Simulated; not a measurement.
## Mo: convergence and level of theory in optics

How far do the settings move the optical read-outs of Mo?

Calculated with an electronic-structure code; DFT, PBE, plane-wave PAW, default files, scalar-relativistic, independent-particle optical response without local fields.

**1. The structure**

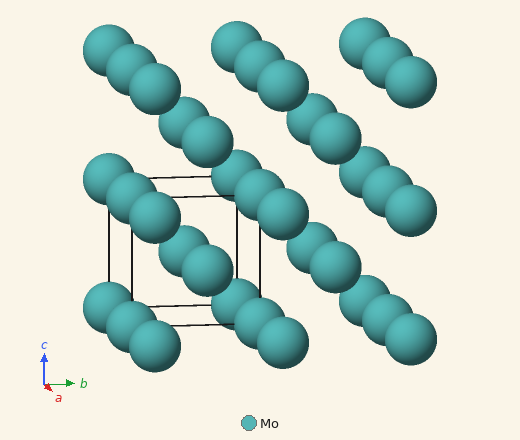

The starting structure, seen slightly off an axis (molybdenum teal). 2×2×2 cells are drawn. This picture shows the conventional cell, with its axes. Some periodic images of atoms are drawn too.

**2. Spectrum**

The spectrum is a sum over vertical transitions between filled and empty bands at the fixed density, so many empty bands are needed.

The input, input.yaml:

```yaml
crystal:
  lattice:
    - [-1.573415, 1.573415, 1.573415]
    - [1.573415, -1.573415, 1.573415]
    - [1.573415, 1.573415, -1.573415]
  atoms:
    - { symbol: Mo, position: [0.0, 0.0, 0.0] }
kpoints:
  mp_grid: { grid: [13, 13, 13] }
scf:
  occupations: { method: fermi_dirac, width: 0.05 }
hamiltonian:
  xc: pbe
  pseudopotentials: { kind: paw }
output:
  optics:
    e_range: [0, 20]
    de: 0.05
    sigma: 0.1
    drude_damping: 0.05
    nscf_kmesh: { grid: [16, 16, 16] }
    bands: { spectra_wanted_up_to: 20 }
```

Run with:

```console
> dft run input.yaml --threads 4 --pin off --max-ram 8192MiB --backend cpu --events-out ev --progress --plain --runs-dir out
```

Numbers of over 12 decimals in the logs are rounded to 6 here.

The log of the run:

```text
[...]
Crystal: 1 atoms, lattice volume = 15.581 Å³
Basis set: ecut = 420 eV, 321 PW (Γ)
Bands: 11, of which v1, the nominal top of the filled ones, is band 7 counted from 1 (6 counted from 0)
[...]
Space group: Im-3m (ITA 229), of the structure as read, at distance tolerance 2.5e-5 Å
k-points: 84 of 2197
[...]
SCF 1 converged in 8 iterations: F = -4956.025073 eV  dr2 = 2.31e-13
[...]
SCF converged after 8 iterations
Free energy (F): -4956.025073 eV
[...]
Fermi energy:    21.319792 eV
[...]
(head of the table of spectra)
# intraband_term = drude
# n_periodic_directions = 3
# eps1_interband_at_0(xx yy zz xy xz yz) = 83.664580 83.664580 83.664580 0.000000 -0.000000 0.000000
# eps1_interband_at_0_completed(xx yy zz) = 83.699956 83.699956 83.699956
# k_sum = mesh_cells
# eps2_relative_error = 0.0017
# drude_weight_relative_error = 0.0060
# eps1_interband_at_0_relative_error = 0.0037
# f_sum_interband_n_eff(xx yy zz) = 10.597082 10.597082 10.597082
# f_sum_interband_n_eff_momentum_only(xx yy zz) = 8.171423 8.171423 8.171423
# fermi_ev = 21.204117
# fermi_mp_grid = 16 16 16
# fermi_mp_shift = 0 0 0
# occupation_method = fermi_dirac
# smearing_width_ev = 5e-2
# drude_damping_ev = 5e-2
# drude_plasma_energy_squared_ev2(xx yy zz xy xz yz) = 75.363287 75.363287 75.363287 0.000000 0.000000 0.000000
# drude_plasma_energy_ev(xx yy zz) = 8.681203 8.681203 8.681203
# f_sum_intraband_n_eff(xx yy zz) = 0.851599 0.851599 0.851599
# f_sum_n_eff(xx yy zz) = 11.448680 11.448680 11.448680 of n_electrons = 14.000000
```

Run time: 6.9 s. Hardware: 4 threads of Arm Neoverse V1, shared host; peak memory 0.92 GiB.

This step gave:

| Property | Result |
| --- | --- |
| main peak of the optical conductivity above 1 eV, first axis | 4.205 eV |
| centre of weight of the strongest loss peak in the window | 10.62 eV |
| Drude plasma energy, first axis | 8.681 eV |
| bands summed | 20 |
| spectra valid up to | 32.93 eV |
| program's estimate of the k-sum error in Im epsilon | 0.17 % |
| electrons in the f-sum | 11.45 |

The Im ε, any direction has structure finer than the step of the table below, so its rows give means over 1 eV, whole bins alone (the curve runs from 0.3 to 20 eV). Peaks (eV: height): 2.3: 40.3, 4.2: 33.9.

Im ε, any direction against photon energy; means over each step:

| photon energy (eV) | Im ε, any direction |
| --- | --- |
| 1 | 26.4 |
| 2 | 34.8 |
| 3 | 26.1 |
| 4 | 28.0 |
| 5 | 15.8 |
| 6 | 6.66 |
| 7 | 3.87 |
| 8 | 2.16 |
| 9 | 1.02 |
| 10 | 0.731 |
| 11 | 1.23 |
| 12 | 3.10 |
| 13 | 2.68 |
| 14 | 2.18 |
| 15 | 2.01 |
| 16 | 3.19 |
| 17 | 3.33 |
| 18 | 2.52 |
| 19 | 0.925 |

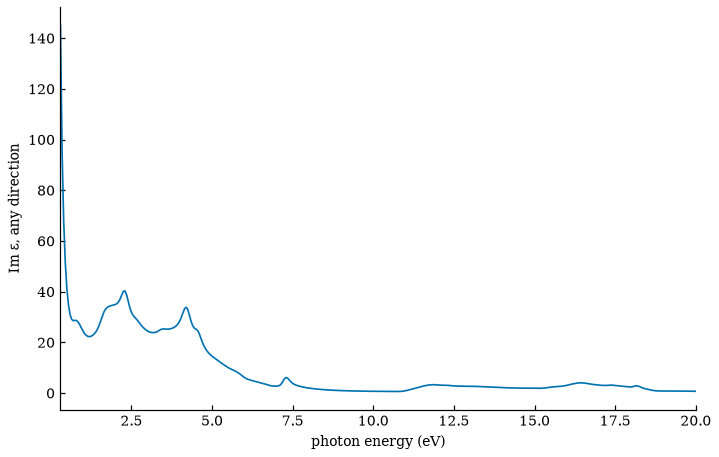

Im ε, any direction against photon energy.

**3. Functional LDA**

The cell stays as it is, so only the potential changes with the functional.

This step: DFT, LDA, plane-wave PAW, default files, scalar-relativistic, independent-particle optical response without local fields.

input.yaml: that of step 2 with these lines changed.

```diff
@@ -12,3 +12,3 @@
 hamiltonian:
-  xc: pbe
+  xc: lda
   pseudopotentials: { kind: paw }
```

The log of the run:

```text
[...]
Crystal: 1 atoms, lattice volume = 15.581 Å³
Basis set: ecut = 420 eV, 321 PW (Γ)
Bands: 11, of which v1, the nominal top of the filled ones, is band 7 counted from 1 (6 counted from 0)
[...]
k-points: 84 of 2197
[...]
SCF 1 converged in 8 iterations: F = -4842.850596 eV  dr2 = 6.77e-13
[...]
SCF converged after 8 iterations
Free energy (F): -4842.850596 eV
[...]
Fermi energy:    21.027985 eV
[...]
(head of the table of spectra)
# intraband_term = drude
# n_periodic_directions = 3
[...]
# eps1_interband_at_0_completed(xx yy zz) = 85.233365 85.233365 85.233365
# k_sum = mesh_cells
# eps2_relative_error = 0.0017
# drude_weight_relative_error = 0.0066
# eps1_interband_at_0_relative_error = 0.0037
# f_sum_interband_n_eff(xx yy zz) = 10.597054 10.597054 10.597054
# f_sum_interband_n_eff_momentum_only(xx yy zz) = 8.189487 8.189487 8.189487
# fermi_ev = 20.915776
# fermi_mp_grid = 16 16 16
# fermi_mp_shift = 0 0 0
# occupation_method = fermi_dirac
# smearing_width_ev = 5e-2
# drude_damping_ev = 5e-2
[...]
# drude_plasma_energy_ev(xx yy zz) = 8.730325 8.730325 8.730325
# f_sum_intraband_n_eff(xx yy zz) = 0.861264 0.861264 0.861264
# f_sum_n_eff(xx yy zz) = 11.458317 11.458317 11.458317 of n_electrons = 14.000000
```

Run time: 7 s. Hardware: 4 threads; peak memory 0.93 GiB; 25 s of CPU time.

Read-outs, printed or worked out from the files:

* main peak of the optical conductivity above 1 eV, first axis: 4.176 eV
* centre of weight of the strongest loss peak in the window: 10.56 eV
* Drude plasma energy, first axis: 8.730 eV
* spectra valid up to: 32.90 eV
* electrons in the f-sum: 11.46

The Im ε has structure finer than the step of the table below, so its rows give means over 1 eV, whole bins alone (the curve runs from 0.3 to 20 eV). Peaks (eV: height): base run 2.3: 40.3, 4.2: 33.9; functional LDA 2.2: 41.6, 4.2: 33.8.

The runs together. The Im ε by photon energy; means over each step:

| photon energy (eV) | base run | functional LDA |
| --- | --- | --- |
| 1 | 26.4 | 26.7 |
| 2 | 34.8 | 35.4 |
| 3 | 26.1 | 26.2 |
| 4 | 28.0 | 28.0 |
| 5 | 15.8 | 15.6 |
| 6 | 6.66 | 6.54 |
| 7 | 3.87 | 3.93 |
| 8 | 2.16 | 2.12 |
| 9 | 1.02 | 1.02 |
| 10 | 0.731 | 0.731 |
| 11 | 1.23 | 1.48 |
| 12 | 3.10 | 3.08 |
| 13 | 2.68 | 2.62 |
| 14 | 2.18 | 2.11 |
| 15 | 2.01 | 1.93 |
| 16 | 3.19 | 3.07 |
| 17 | 3.33 | 3.32 |
| 18 | 2.52 | 2.55 |
| 19 | 0.925 | 0.967 |

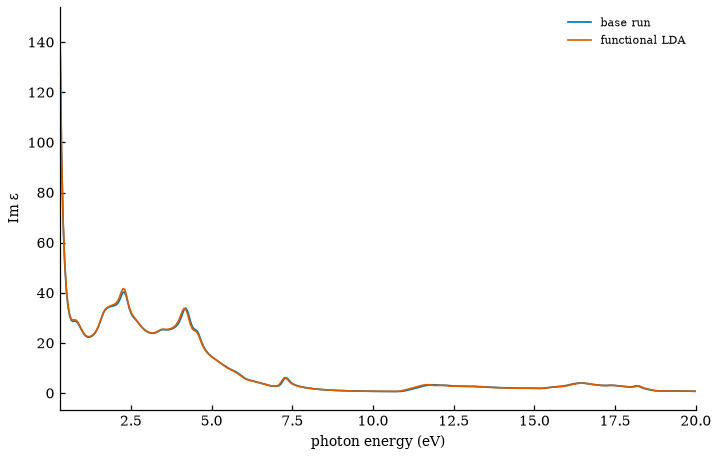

Im ε, plotted against photon energy.

The conductivity's main peak above 1 eV goes from 4.20 to 4.18 eV, the Drude plasma energy along the first axis goes from 8.68 to 8.73 eV and the centre of weight of the strongest loss peak stays at 10.6 eV, at about the same cost.

**4. Functional r2SCAN**

Against step 2, at the same geometry, the functional and the cutoff change.

One rung up from the GGA: a meta-GGA.

This step: DFT, r2SCAN, plane-wave PAW, default files, scalar-relativistic, independent-particle optical response without local fields.

input.yaml: that of step 3 with these lines changed.

```diff
@@ -12,3 +12,3 @@
 hamiltonian:
-  xc: lda
+  xc: r2scan
   pseudopotentials: { kind: paw }
```

Total energies of two functionals don't compare. The cutoff isn't typed and follows the default for these files.

The log of the run:

```text
[...]
Crystal: 1 atoms, lattice volume = 15.581 Å³
Basis set: ecut = 500 eV, 381 PW (Γ), exchange–correlation on 80×80×80 points (64 copies of the dense FFT grid, shifted against one another)
Bands: 11, of which v1, the nominal top of the filled ones, is band 7 counted from 1 (6 counted from 0)
[...]
k-points: 84 of 2197
[...]
SCF 1 converged in 7 iterations: F = -4967.599734 eV  dr2 = 1.08e-13
[...]
SCF converged after 7 iterations
Free energy (F): -4967.599734 eV
[...]
Fermi energy:    21.284040 eV
[...]
(head of the table of spectra)
# intraband_term = drude
# n_periodic_directions = 3
[...]
# eps1_interband_at_0_completed(xx yy zz) = 76.895283 76.895283 76.895283
# k_sum = mesh_cells
# eps2_relative_error = 0.0017
# drude_weight_relative_error = 0.0083
# eps1_interband_at_0_relative_error = 0.0037
# f_sum_interband_n_eff(xx yy zz) = 11.096385 11.096385 11.096385
# f_sum_interband_n_eff_momentum_only(xx yy zz) = 7.848650 7.848650 7.848650
# fermi_ev = 21.154553
# fermi_mp_grid = 16 16 16
# fermi_mp_shift = 0 0 0
# occupation_method = fermi_dirac
# smearing_width_ev = 5e-2
# drude_damping_ev = 5e-2
[...]
# drude_plasma_energy_ev(xx yy zz) = 8.728238 8.728238 8.728238
# f_sum_intraband_n_eff(xx yy zz) = 0.860852 0.860852 0.860852
# f_sum_n_eff(xx yy zz) = 11.957237 11.957237 11.957237 of n_electrons = 14.000000
```

The job ended after 9.3 s (4 threads; peak memory 0.96 GiB; 34 s of CPU time).

Read-outs, printed or worked out from the files:

```
main peak of the optical conductivity above 1 eV, first axis : 4.544 eV
centre of weight of the strongest loss peak in the window    : 11.19 eV
Drude plasma energy, first axis                              : 8.728 eV
spectra valid up to                                          : 34.43 eV
electrons in the f-sum                                       : 11.96
```

The Im ε has structure finer than the step of the table below, so its rows give means over 1 eV, whole bins alone (the curve runs from 0.3 to 20 eV). Peaks (eV: height): base run 2.3: 40.3, 4.2: 33.9; functional r2SCAN 2.5: 34.4, 4.5: 32.3.

The runs together. Table of Im ε by photon energy; means over each step:

```csv
photon energy (eV),base run,functional r2SCAN
1,26.4,24.3
2,34.8,30.6
3,26.1,25.3
4,28.0,24.8
5,15.8,20.7
6,6.66,8.64
7,3.87,3.51
8,2.16,3.41
9,1.02,1.35
10,0.731,0.823
11,1.23,0.657
12,3.10,1.84
13,2.68,3.04
14,2.18,2.55
15,2.01,2.09
16,3.19,2.17
17,3.33,3.57
18,2.52,3.07
19,0.925,2.14
```

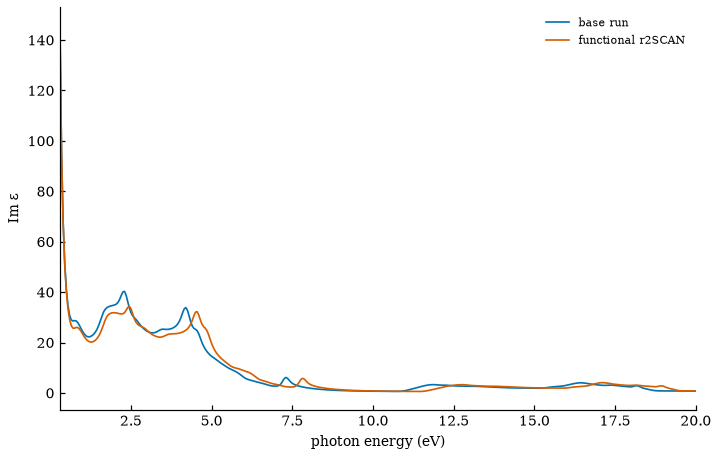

Im ε against photon energy.

The conductivity's main peak above 1 eV goes from 4.20 to 4.54 eV, the Drude plasma energy along the first axis goes from 8.68 to 8.73 eV and the centre of weight of the strongest loss peak goes from 10.6 to 11.2 eV, at 1.3 times the base run's time.

**5. Spin-orbit coupling**

Spin-orbit coupling splits p, d and f bands, most on heavy atoms, and doubles the states to solve for.

This step: DFT, PBE, plane-wave PAW, default files, with spin-orbit coupling, independent-particle optical response without local fields.

input.yaml: that of step 4 with these lines changed.

```diff
@@ -12,4 +12,7 @@
 hamiltonian:
-  xc: r2scan
-  pseudopotentials: { kind: paw }
+  xc: pbe
+  pseudopotentials: { kind: paw_fr }
+magnetization:
+  noncollinear: true
+  spin_orbit: true
 output:
```

The log of the run:

```text
[...]
Crystal: 1 atoms, lattice volume = 15.581 Å³
Basis set: ecut = 420 eV, 321 PW (Γ)
Bands: 22, of which v1, the nominal top of the filled ones, is band 14 counted from 1 (13 counted from 0)
[...]
k-points: 84 of 2197
[...]
SCF 1 converged in 8 iterations: F = -4957.196244 eV  dr2 = 9.80e-12
[...]
SCF converged after 8 iterations
Magnetization: |M| = 0.0000 μB,  M = (+0.0000, +0.0000, +0.0000) μB
[...]
Free energy (F): -4957.196244 eV
[...]
Fermi energy:    21.323004 eV
[...]
(head of the table of spectra)
# intraband_term = drude
# n_periodic_directions = 3
[...]
# eps1_interband_at_0_completed(xx yy zz) = 104.058610 104.058610 104.058610
# k_sum = mesh_cells
# eps2_relative_error = 0.0016
# drude_weight_relative_error = 0.0059
# eps1_interband_at_0_relative_error = 0.0037
# f_sum_interband_n_eff(xx yy zz) = 10.618819 10.618819 10.618819
# f_sum_interband_n_eff_momentum_only(xx yy zz) = 8.193993 8.193993 8.193993
# fermi_ev = 21.207355
# fermi_mp_grid = 16 16 16
# fermi_mp_shift = 0 0 0
# occupation_method = fermi_dirac
# smearing_width_ev = 5e-2
# drude_damping_ev = 5e-2
[...]
# drude_plasma_energy_ev(xx yy zz) = 8.581007 8.581007 8.581007
# f_sum_intraband_n_eff(xx yy zz) = 0.832055 0.832055 0.832055
# f_sum_n_eff(xx yy zz) = 11.450873 11.450873 11.450873 of n_electrons = 14.000000
```

It took 42 s on 4 threads; peak memory 1.4 GiB; 2.7 min of CPU time.

This step gave:

| Item | Value |
| --- | --- |
| main peak of the optical conductivity above 1 eV, first axis | 4.216 eV |
| centre of weight of the strongest loss peak in the window | 10.63 eV |
| Drude plasma energy, first axis | 8.581 eV |
| bands summed | 40 |
| spectra valid up to | 32.95 eV |
| program's estimate of the k-sum error in Im epsilon | 0.16 % |
| electrons in the f-sum | 11.45 |

The Im ε has structure finer than the step of the table below, so its rows give means over 1 eV, whole bins alone (the curve runs from 0.3 to 20 eV). Peaks (eV: height): base run 2.3: 40.3, 4.2: 33.9; spin-orbit coupling 2.3: 40.2, 4.2: 33.7.

The runs together. Table of Im ε by photon energy; means over each step:

```csv
photon energy (eV),base run,spin-orbit coupling
1,26.4,26.6
2,34.8,34.7
3,26.1,26.1
4,28.0,28.0
5,15.8,15.9
6,6.66,6.72
7,3.87,3.86
8,2.16,2.19
9,1.02,1.03
10,0.731,0.733
11,1.23,1.22
12,3.10,3.11
13,2.68,2.69
14,2.18,2.18
15,2.01,2.01
16,3.19,3.20
17,3.33,3.31
18,2.52,2.51
19,0.925,0.931
```

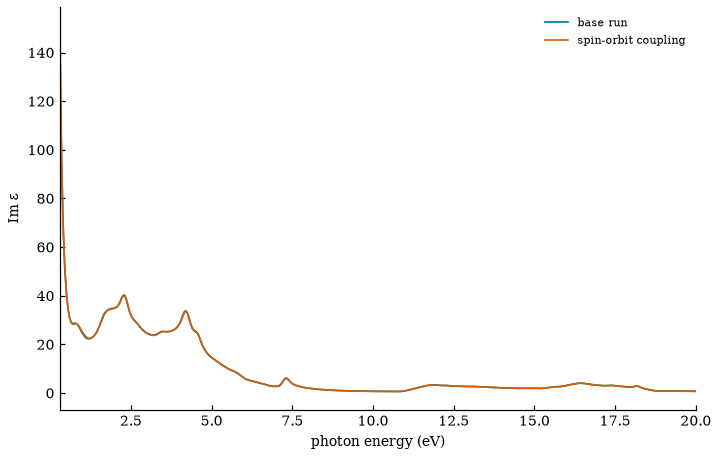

Im ε, plotted against photon energy.

The conductivity's main peak above 1 eV goes from 4.20 to 4.22 eV, the Drude plasma energy along the first axis goes from 8.68 to 8.58 eV and the centre of weight of the strongest loss peak stays at 10.6 eV, at 6.0 times the base run's time.

**6. Runs side by side**

Times are for 4 threads of Arm Neoverse V1, shared host. Results by setting:

| no. | run | main peak of the optical conductivity above 1 eV, first axis (eV) | centre of weight of the strongest loss peak in the window (eV) | Drude plasma energy, first axis (eV) | time | memory (GiB) |
| --- | --- | --- | --- | --- | --- | --- |
| 1 | spectrum | 4.205 | 10.62 | 8.681 | 6.9 s | 0.92 |
| 2 | functional LDA | 4.176 | 10.56 | 8.730 | 7 s | 0.93 |
| 3 | functional r2SCAN | 4.544 | 11.19 | 8.728 | 9.3 s | 0.96 |
| 4 | spin-orbit coupling | 4.216 | 10.63 | 8.581 | 42 s | 1.4 |

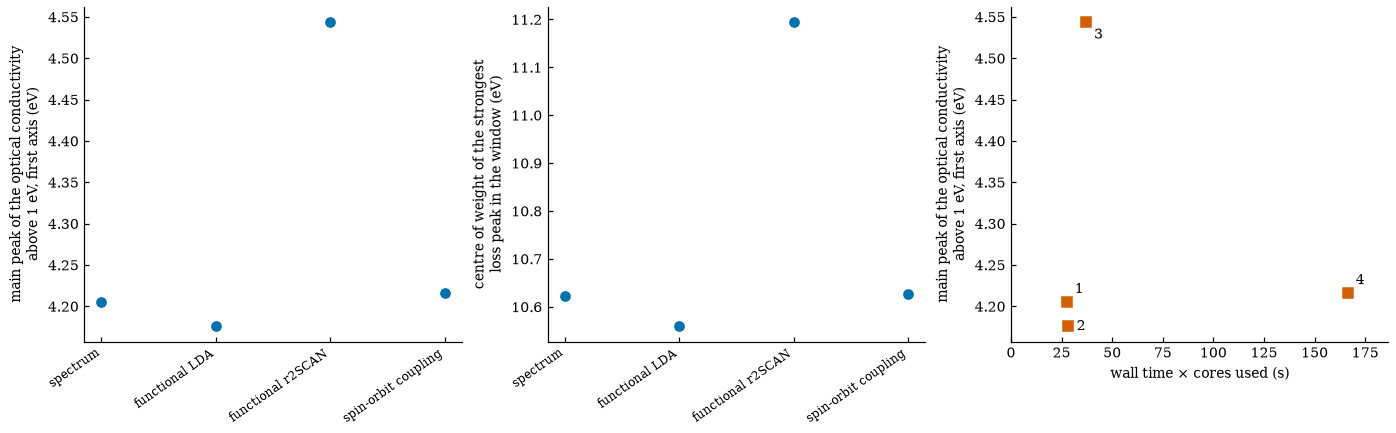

The series as plots; the last panel sets the first result against cost, with the runs numbered as in the table.

**7. Summary of results**

- main peak of the optical conductivity above 1 eV, first axis: 4.20 eV
- Drude plasma energy, first axis: 8.68 eV
- centre of weight of the strongest loss peak in the window, first axis: 10.6 eV

What this shows: The Drude plasma energy along the first axis moves most in “spin-orbit coupling” (-1 %). It changes by under 1 % in “functional LDA” and “functional r2SCAN”. Along x the bare Drude plasma energy is 8.7 eV; Re ε first rises through zero at 1.45 eV, far lower, because interband transitions screen the carriers. Im ε is 25 there, so the loss peak at that energy is weak. In the base run ε includes the program's bounded estimate of what the bands above those summed add. The carriers' damping of 0.05 eV is typed, not computed; at 0.8 eV the carriers give 26 % of Im ε along the first axis; the rest comes from the sum over bands, which at low energy also holds close bands and the noise of the mesh. The Fermi-Dirac width of 0.05 eV acts as an electron temperature of 580 K in the carriers' term.

[Logs are printed without paths, hosts, clocks, repeated set-up lines and the standing remarks that a program may print on its own settings, such as how far it seeks lower states.]

[Hosts, paths, dates, database ids (printed as entryN), source tags and the programs' standing remarks are cut or masked in the printed files.]
